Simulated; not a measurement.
**Single-point calculation of CoCl2 (part 1 of 2)**

The run: single-point calculation of CoCl2 (slab, 3 atoms in the cell). Method and program: DFT HSE06, scalar-relativistic, plane waves, PAW, spin-polarised (unnamed code).

The structure derives from an entry of the Crystallography Open Database. Figures and captions count atoms from 1; the log counts them from 0 in places.

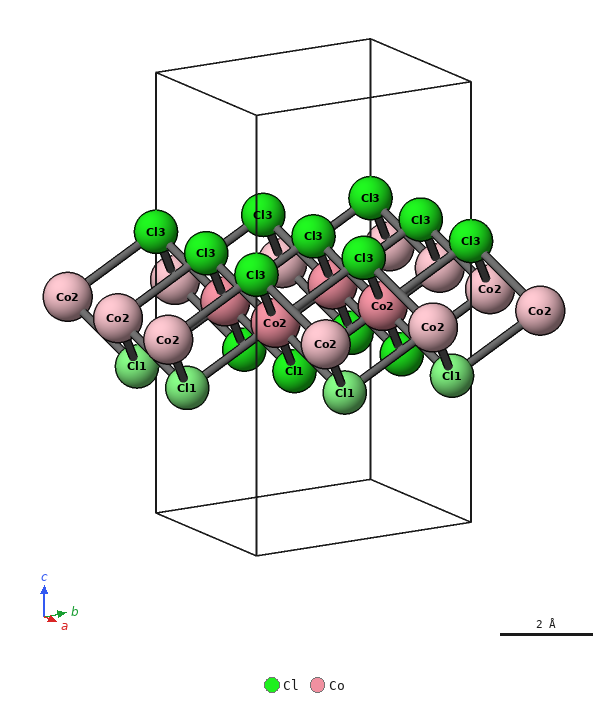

*The structure (ball-and-stick view of the 2 × 2 repeat of the cell, with the vacuum cut short, seen slightly off an axis; neighbours outside the cell are drawn fainter; atoms are numbered from 1 in the order of the input).*

### The input
```yaml
crystal:
  lattice:
    - [3.5003602816, 0.0, 0.0]
    - [-1.7501801408, 3.0314009263, 0.0]
    - [0.0, 0.0, 31.3475630995]
  atoms:
    - { symbol: Cl, position: [0.3333333333, 0.6666666667, 0.457276458], spin: 0.2 }
    - { symbol: Co, position: [0.6666666667, 0.3333333333, 0.5], spin: 2.75 }
    - { symbol: Cl, position: [0.0, 0.0, 0.542723542], spin: 0.2 }
  periodic: [true, true, false]
basis:
  ecutwfc: 420
kpoints:
  mp_grid: { grid: [6, 6, 1] }
  band_path:
    path:
      - [0.0, 0.0, 0.0]
      - [0.5, 0.0, 0.0]
      - [0.3333333333, 0.3333333333, 0.0]
      - [0.0, 0.5, 0.0]
    npoints: 1
hamiltonian:
  xc: hse06
scf:
  occupations: { method: gaussian, width: 0.02 }
  n_extra_bands: 6
output:
  eigenvalues: true
  populations: true
  write_density: true
  write_potential: true
  elf: true
  volumetric_format: npy
magnetization:
  spin_polarized: true
```

Run on 2 threads of Intel Xeon @ 2.50GHz (Skylake/Cascade Lake), 189 GiB of memory available, shared host.

Launch command:
```bash
dft run input.yaml --threads 2 --pin off --max-ram 5120MiB --backend cpu --events-out ev --progress --plain --runs-dir out
```

### What the program printed
```
scf.n_extra_bands = 6 over 16 filled bands (N_el = 31.0): the run solves 22 bands
Engine: dft, x86_64-unknown-linux-gnu
Pseudopotentials: kind: paw
Pseudopotential: Cl, paw, valence charge 7, recommended cutoff 420 eV (normal), Cl.paw
Pseudopotential: Co, paw, valence charge 17, recommended cutoff 420 eV (normal), Co.paw
Functional definition: HSE06
  parameter a = 0.25
  parameter omega = 0.11/bohr
  exchange = pbe_x - a*pbe_x_sr(omega) + a*exact_x_sr(omega)
  correlation = pbe_c
Crystal: 3 atoms, lattice volume = 332.629 Å³
Basis set: ecut = 420 eV, 6483 PW (Γ)
Bands: 22, of which v1, the nominal top of the filled ones, is band 16 counted from 1 (15 counted from 0)
Symmetry: 12 space group operations
Space group: P-3m1 (ITA 164), of the structure as read, at distance tolerance 6.9e-5 Å
Magnetic group: BNS 164.85 (UNI 1315), of the structure as read, at distance tolerance 6.9e-5 Å
k-points: 7 of 36
Non-local potential: Cl, projectors of the file, l = 0: 2, l = 1: 2, l = 2: 2
Non-local potential: Co, projectors of the file, l = 0: 3, l = 1: 2, l = 2: 3, l = 3: 1
PAW form: soft (Blöchl's): semilocal exchange-correlation on the pseudo side does not see the compensation charge
PAW frozen core: Cl, regenerated for the run's functional, and the local potential with it (the file was generated under x = pbe(κ = 0.804, μ = 0.2195149727645171), c = pbe(β = 0.06672455060314922))
PAW frozen core: Co, regenerated for the run's functional, and the local potential with it (the file was generated under x = pbe(κ = 0.804, μ = 0.2195149727645171), c = pbe(β = 0.06672455060314922))
PAW one-centre angular grid: Cl, 110 points (default); XC on 64 Gauss nodes
PAW one-centre angular grid: Co, 590 points (default); XC on 64 Gauss nodes
Initial density: superposition of atomic densities (neutral atoms: chi_scale 0, normalization atom)
Starting moments: Σ|m| = 3.15 μB on 3 of 3 sites
Initial wavefunctions: pseudopotential atomic-orbital guess
Functional: x = pbe(κ = 0.804, μ = 0.2195149727645171), c = pbe(β = 0.06672455060314922), warm-up for x = pbe(κ = 0.804, μ = 0.2195149727645171) + 0.25 (exact − pbe) at short range (hse, ω = 0.20786987370883472 Å⁻¹), c = pbe(β = 0.06672455060314922); HSE06 as pw.x's `hse` composes it (authors' and Libxc's form: `xc: wpbeh`)
iter 1 solved again at ethr=3.16e-3 eV; its pass at ethr=1.00e-1 eV (dr2=9.79e-1 eV) is discarded
SCF iter   1: F=—  HF=-7286.639543 eV  |F-HF|=—  |Δ(HF+E_count)|=         —  Δρ=1.32e-2 (↑1.11e-2 ↓1.32e-2)  dr2=9.87e-1  dr2_m=1.37e-1  M=3.000 μB ∫|m|=3.005 μB  β_m=0.30  ethr=3.16e-3  ⟨swp⟩=10.7  Hψ=2059  notcnv=0
preconditioner: auto → none  [insulator: Δε(μ)=0.061 eV  Ē_g=11.041 eV  σ=0.020 eV  W_gap=0.82  n_scr=18 (ndim 8)  ℏωp=9.8 eV  f_vac=0.798  D(μ)=3.65/eV (n_scr^D=14)]
SCF iter   2: F=—  HF=-7286.708542 eV  |F-HF|=—  |Δ(HF+E_count)|=   6.90e-2  Δρ=1.60e-2 (↑4.20e-3 ↓1.60e-2)  dr2=7.47e-1  dr2_m=1.74e-1  M=3.000 μB ∫|m|=3.013 μB  β_m=0.30  ethr=3.16e-3  ⟨swp⟩=5.3  Hψ=863  notcnv=0  defer=9
SCF iter   3: F=—  HF=-7286.688157 eV  |F-HF|=—  |Δ(HF+E_count)|=   2.04e-2  Δρ=8.70e-3 (↑3.08e-3 ↓8.70e-3)  dr2=7.72e-2  dr2_m=6.79e-2  M=3.000 μB ∫|m|=3.012 μB  β_m=1.00  ethr=2.41e-3  ⟨swp⟩=3.2  Hψ=677  notcnv=0  defer=2
SCF iter   4: F=—  HF=-7286.744534 eV  |F-HF|=—  |Δ(HF+E_count)|=   5.64e-2  Δρ=2.58e-3 (↑1.66e-3 ↓2.58e-3)  dr2=2.85e-2  dr2_m=2.66e-3  M=3.000 μB ∫|m|=3.029 μB  β_m=0.30  ethr=2.49e-4  ⟨swp⟩=5.4  Hψ=962  notcnv=0  defer=15
SCF iter   5: F=—  HF=-7286.773385 eV  |F-HF|=—  |Δ(HF+E_count)|=   2.89e-2  Δρ=2.99e-3 (↑9.29e-4 ↓2.99e-3)  dr2=7.82e-3  dr2_m=5.05e-3  M=3.000 μB ∫|m|=3.032 μB  β_m=0.30  ethr=9.21e-5  ⟨swp⟩=3.8  Hψ=684  notcnv=0  defer=8
SCF iter   6: F=—  HF=-7286.797458 eV  |F-HF|=—  |Δ(HF+E_count)|=   2.41e-2  Δρ=2.14e-3 (↑6.80e-4 ↓2.14e-3)  dr2=4.17e-3  dr2_m=5.80e-3  M=3.000 μB ∫|m|=3.033 μB  β_m=0.30  ethr=2.52e-5  ⟨swp⟩=4.5  Hψ=737  notcnv=0  defer=10
SCF iter   7: F=—  HF=-7286.812189 eV  |F-HF|=—  |Δ(HF+E_count)|=   1.47e-2  Δρ=2.10e-3 (↑8.13e-4 ↓2.10e-3)  dr2=2.89e-3  dr2_m=5.59e-3  M=3.000 μB ∫|m|=3.033 μB  β_m=1.00  ethr=1.35e-5  ⟨swp⟩=4.7  Hψ=809  notcnv=0  defer=5
SCF iter   8: F=—  HF=-7286.824964 eV  |F-HF|=—  |Δ(HF+E_count)|=   1.28e-2  Δρ=2.47e-3 (↑2.80e-4 ↓2.47e-3)  dr2=4.06e-3  dr2_m=4.66e-3  M=3.000 μB ∫|m|=3.037 μB  β_m=0.30  ethr=9.32e-6  ⟨swp⟩=3.7  Hψ=767  notcnv=0  defer=4
SCF iter   9: F=—  HF=-7286.837462 eV  |F-HF|=—  |Δ(HF+E_count)|=   1.25e-2  Δρ=2.13e-3 (↑3.65e-4 ↓2.13e-3)  dr2=2.30e-3  dr2_m=4.35e-3  M=3.000 μB ∫|m|=3.038 μB  β_m=0.30  ethr=9.32e-6  ⟨swp⟩=2.8  Hψ=612  notcnv=0  defer=1
iter 10 solved again at ethr=3.93e-7 eV; its pass at ethr=7.43e-6 eV (dr2=1.22e-4 eV) is discarded
SCF iter  10: F=—  HF=-7286.847014 eV  |F-HF|=—  |Δ(HF+E_count)|=   9.55e-3  Δρ=1.09e-3 (↑1.09e-3 ↓9.66e-4)  dr2=1.24e-4  dr2_m=3.13e-3  M=3.000 μB ∫|m|=3.037 μB  β_m=0.30  ethr=3.93e-7  ⟨swp⟩=3.5  Hψ=1310  notcnv=0  defer=1
SCF iter  11: F=—  HF=-7286.852590 eV  |F-HF|=—  |Δ(HF+E_count)|=   5.58e-3  Δρ=1.38e-3 (↑5.01e-4 ↓1.38e-3)  dr2=5.16e-4  dr2_m=2.64e-3  M=3.000 μB ∫|m|=3.038 μB  β_m=0.30  ethr=3.93e-7  ⟨swp⟩=4.0  Hψ=738  notcnv=0  defer=1
SCF iter  12: F=—  HF=-7286.856918 eV  |F-HF|=—  |Δ(HF+E_count)|=   4.33e-3  Δρ=8.21e-4 (↑7.66e-4 ↓8.21e-4)  dr2=1.30e-5  dr2_m=1.91e-3  M=3.000 μB ∫|m|=3.038 μB  β_m=0.30  ethr=3.93e-7  ⟨swp⟩=4.1  Hψ=748  notcnv=0  defer=1
SCF iter  13: F=—  HF=-7286.859519 eV  |F-HF|=—  |Δ(HF+E_count)|=   2.60e-3  Δρ=1.09e-3 (↑3.23e-4 ↓1.09e-3)  dr2=4.94e-4  dr2_m=1.42e-3  M=3.000 μB ∫|m|=3.038 μB  β_m=0.30  ethr=4.21e-8  ⟨swp⟩=4.6  Hψ=921  notcnv=0  defer=1
SCF iter  14: F=—  HF=-7286.861303 eV  |F-HF|=—  |Δ(HF+E_count)|=   1.78e-3  Δρ=6.38e-4 (↑4.77e-4 ↓6.38e-4)  dr2=2.35e-5  dr2_m=9.44e-4  M=3.000 μB ∫|m|=3.038 μB  β_m=0.30  ethr=4.21e-8  ⟨swp⟩=4.7  Hψ=886  notcnv=0  defer=1
SCF iter  15: F=—  HF=-7286.862462 eV  |F-HF|=—  |Δ(HF+E_count)|=   1.16e-3  Δρ=5.14e-4 (↑3.89e-4 ↓5.14e-4)  dr2=1.18e-5  dr2_m=6.21e-4  M=3.000 μB ∫|m|=3.037 μB  β_m=0.30  ethr=4.21e-8  ⟨swp⟩=4.3  Hψ=764  notcnv=0  defer=1
Mixer restart at iter 15: flushing history
spin-set hold released at iteration 15 (site moments' squared step at or under half its running peak, from the soft ceiling on): the magnetisation degrees of freedom join the quasi-Newton model from the next iteration; the mixer history was flushed
SCF iter  16: F=—  HF=-7286.863200 eV  |F-HF|=—  |Δ(HF+E_count)|=   7.38e-4  Δρ=4.43e-4 (↑2.78e-4 ↓4.43e-4)  dr2=1.63e-5  dr2_m=3.96e-4  M=3.000 μB ∫|m|=3.037 μB  β_m=0.56  ethr=3.81e-8  ⟨swp⟩=4.3  Hψ=752  notcnv=0  defer=1
SCF iter  17: F=—  HF=-7286.864478 eV  |F-HF|=—  |Δ(HF+E_count)|=   1.28e-3  Δρ=1.30e-4 (↑3.73e-5 ↓1.30e-4)  dr2=1.63e-5  dr2_m=1.35e-5  M=3.000 μB ∫|m|=3.037 μB  β_m=0.78  ethr=3.81e-8  ⟨swp⟩=5.2  Hψ=1046  notcnv=0  defer=2
SCF iter  18: F=—  HF=-7286.864561 eV  |F-HF|=—  |Δ(HF+E_count)|=   8.31e-5  Δρ=2.08e-4 (↑1.13e-4 ↓2.08e-4)  dr2=2.74e-4  dr2_m=7.89e-6  M=3.000 μB ∫|m|=3.037 μB  β_m=0.50  ethr=3.81e-8  ⟨swp⟩=5.2  Hψ=935  notcnv=0  recentre
SCF iter  19: F=-7286.864513 eV  HF=-7286.864513 eV  |F-HF|=1.01e-7  |Δ(HF+E_count)|=   4.79e-5  Δρ=1.18e-5 (↑7.43e-6 ↓1.18e-5)  dr2=3.16e-7  dr2_m=2.10e-7  M=3.000 μB ∫|m|=3.037 μB  ethr=3.81e-8  ⟨swp⟩=4.7  Hψ=845  notcnv=0
SCF 1 stopped early in 19 iterations: F = -7286.864513 eV  dr2 = 3.16e-7
  greatest PAW one-centre occupation: 1.003 electrons in one spin orbital (limit 2), on the Co atom at site 1 (counted from 0), in its partial waves of l = 1
Initial density: handed on by an earlier stage of this run
Starting moments: Σ|m| = 3.15 μB on 3 of 3 sites; this step starts from the density that it was given
Initial wavefunctions: those handed on with the density
Functional: x = pbe(κ = 0.804, μ = 0.2195149727645171) + 0.25 (exact − pbe) at short range (hse, ω = 0.20786987370883472 Å⁻¹), c = pbe(β = 0.06672455060314922); HSE06 as pw.x's `hse` composes it (authors' and Libxc's form: `xc: wpbeh`)
Exchange kernel: α = 0.2500, screened, ω = 0.2079 Å⁻¹, Wigner–Seitz truncation, v(0) = 1046.0523 eV·Å³, q-mesh 6×6×1, nearest image of the exchange supercell L = 21.00 Å, pair-density grid 24×24×160, without the augmentation charges, whose exchange is taken in its separable form by FFT convolution over the k-point mesh (sized by the pseudopotential files, 24×24×216 at the most), smooth part of the exact exchange by density-matrix convolution
Frozen-core exchange: fock
SCF iter   1: F=—  HF=-7288.045990 eV  |F-HF|=—  |Δ(HF+E_count)|=         —  Δρ=6.01e-3 (↑4.12e-3 ↓6.01e-3)  dr2=8.22e-2  dr2_m=6.78e-2  M=3.000 μB ∫|m|=3.069 μB  β_m=0.30  ethr=1.02e-8  ⟨swp⟩=19.6  Hψ=2679  notcnv=17
preconditioner: auto → none  [insulator: Δε(μ)=3.857 eV  Ē_g=13.121 eV  σ=0.020 eV  W_gap=1.00  n_scr=18 (ndim 8)  ℏωp=9.8 eV  f_vac=0.802  D(μ)=0.00/eV (n_scr^D=0)]
SCF iter   2: F=—  HF=-7288.130744 eV  |F-HF|=—  |Δ(HF+E_count)|=   8.48e-2  Δρ=4.66e-3 (↑4.66e-3 ↓4.19e-3)  dr2=2.41e-2  dr2_m=5.02e-2  M=3.000 μB ∫|m|=3.067 μB  β_m=0.51  ethr=1.02e-8  ⟨swp⟩=8.5  Hψ=1745  notcnv=0  defer=13
SCF iter   3: F=—  HF=-7288.137242 eV  |F-HF|=—  |Δ(HF+E_count)|=   6.50e-3  Δρ=1.80e-3 (↑1.02e-3 ↓1.80e-3)  dr2=2.46e-3  dr2_m=5.30e-3  M=3.000 μB ∫|m|=3.064 μB  β_m=0.56  ethr=1.02e-8  ⟨swp⟩=6.4  Hψ=1538  notcnv=0  defer=6
SCF iter   4: F=—  HF=-7288.137711 eV  |F-HF|=—  |Δ(HF+E_count)|=   4.69e-4  Δρ=4.09e-4 (↑2.18e-4 ↓4.09e-4)  dr2=5.40e-4  dr2_m=1.51e-4  M=3.000 μB ∫|m|=3.062 μB  β_m=0.63  ethr=1.02e-8  ⟨swp⟩=5.8  Hψ=1317  notcnv=0  defer=4
SCF iter   5: F=—  HF=-7288.137625 eV  |F-HF|=—  |Δ(HF+E_count)|=   8.61e-5  Δρ=1.70e-4 (↑9.90e-5 ↓1.70e-4)  dr2=8.01e-5  dr2_m=3.07e-5  M=3.000 μB ∫|m|=3.063 μB  β_m=0.68  ethr=1.02e-8  ⟨swp⟩=5.4  Hψ=1194  notcnv=0  defer=5
SCF iter   6: F=-7288.137605 eV  HF=-7288.137614 eV  |F-HF|=9.40e-6  |Δ(HF+E_count)|=   1.08e-5  Δρ=8.74e-5 (↑1.36e-5 ↓8.74e-5)  dr2=1.57e-5  dr2_m=6.90e-6  M=3.000 μB ∫|m|=3.063 μB  ethr=1.02e-8  ⟨swp⟩=4.9  Hψ=1003  notcnv=0  defer=4
SCF 2 stopped early in 6 iterations: F = -7288.137605 eV  dr2 = 1.57e-5
  greatest PAW one-centre occupation: 1.006 electrons in one spin orbital (limit 2), on the Co atom at site 1 (counted from 0), in its partial waves of l = 1
hybrid outer 1: dexx = +1.261e-1 eV, tail = 3.68e-4 eV
Exchange kernel: α = 0.2500, screened, ω = 0.2079 Å⁻¹, Wigner–Seitz truncation, v(0) = 1046.0523 eV·Å³, q-mesh 6×6×1, nearest image of the exchange supercell L = 21.00 Å, pair-density grid 24×24×160, without the augmentation charges, whose exchange is taken in its separable form by FFT convolution over the k-point mesh (sized by the pseudopotential files, 24×24×216 at the most), smooth part of the exact exchange by density-matrix convolution
Frozen-core exchange: fock
SCF iter   1: F=—  HF=-7288.136788 eV  |F-HF|=—  |Δ(HF+E_count)|=         —  Δρ=7.59e-5 (↑4.95e-5 ↓7.59e-5)  dr2=4.09e-5  dr2_m=7.77e-6  M=3.000 μB ∫|m|=3.063 μB  β_m=0.30  ethr=5.94e-6  ⟨swp⟩=3.7  Hψ=698  notcnv=0
preconditioner: auto → none  [insulator: Δε(μ)=4.128 eV  Ē_g=13.311 eV  σ=0.020 eV  W_gap=1.00  n_scr=18 (ndim 8)  ℏωp=9.8 eV  f_vac=0.803  D(μ)=0.00/eV (n_scr^D=0)]
SCF iter   2: F=—  HF=-7288.136795 eV  |F-HF|=—  |Δ(HF+E_count)|=   6.83e-6  Δρ=6.82e-5 (↑4.34e-5 ↓6.82e-5)  dr2=1.45e-5  dr2_m=6.19e-6  M=3.000 μB ∫|m|=3.063 μB  β_m=0.52  ethr=1.17e-7  ⟨swp⟩=3.6  Hψ=643  notcnv=0  defer=1
SCF iter   3: F=—  HF=-7288.136799 eV  |F-HF|=—  |Δ(HF+E_count)|=   4.43e-6  Δρ=4.56e-5 (↑1.59e-5 ↓4.56e-5)  dr2=5.20e-6  dr2_m=1.81e-6  M=3.000 μB ∫|m|=3.063 μB  β_m=0.70  ethr=4.20e-8  ⟨swp⟩=3.5  Hψ=714  notcnv=0
SCF iter   4: F=—  HF=-7288.136798 eV  |F-HF|=—  |Δ(HF+E_count)|=   6.01e-7  Δρ=2.40e-5 (↑9.16e-6 ↓2.40e-5)  dr2=3.12e-6  dr2_m=5.40e-7  M=3.000 μB ∫|m|=3.063 μB  β_m=0.69  ethr=1.56e-8  ⟨swp⟩=3.4  Hψ=689  notcnv=0
SCF iter   5: F=—  HF=-7288.136798 eV  |F-HF|=—  |Δ(HF+E_count)|=   4.81e-7  Δρ=8.73e-6 (↑8.73e-6 ↓7.76e-6)  dr2=4.29e-7  dr2_m=3.41e-8  M=3.000 μB ∫|m|=3.063 μB  β_m=0.62  ethr=9.78e-9  ⟨swp⟩=3.1  Hψ=613  notcnv=0  defer=1
SCF iter   6: F=—  HF=-7288.136798 eV  |F-HF|=—  |Δ(HF+E_count)|=   1.25e-7  Δρ=3.71e-6 (↑2.03e-6 ↓3.71e-6)  dr2=1.45e-7  dr2_m=6.46e-9  M=3.000 μB ∫|m|=3.063 μB  β_m=0.59  ethr=1.34e-9  ⟨swp⟩=4.1  Hψ=773  notcnv=0  defer=5
iter 7 solved again at ethr=2.24e-11 eV; its pass at ethr=4.66e-10 eV (dr2=6.93e-9 eV) is discarded
SCF iter   7: F=-7288.136798 eV  HF=-7288.136798 eV  |F-HF|=5.59e-9  |Δ(HF+E_count)|=   3.62e-8  Δρ=5.91e-7 (↑5.76e-7 ↓5.91e-7)  dr2=6.58e-9  dr2_m=2.71e-10  M=3.000 μB ∫|m|=3.063 μB  ethr=2.24e-11  ⟨swp⟩=5.4  Hψ=1494  notcnv=0  defer=24
SCF 3 converged in 7 iterations: F = -7288.136798 eV  dr2 = 6.58e-9
```

The unnamed-code run behind this (3 atoms in its input) needed 18 min (wall time) on 2 threads of Intel Xeon at 2.5 GHz (Skylake/Cascade Lake). The machine was shared, so the time is rough. The unnamed code was a development build.
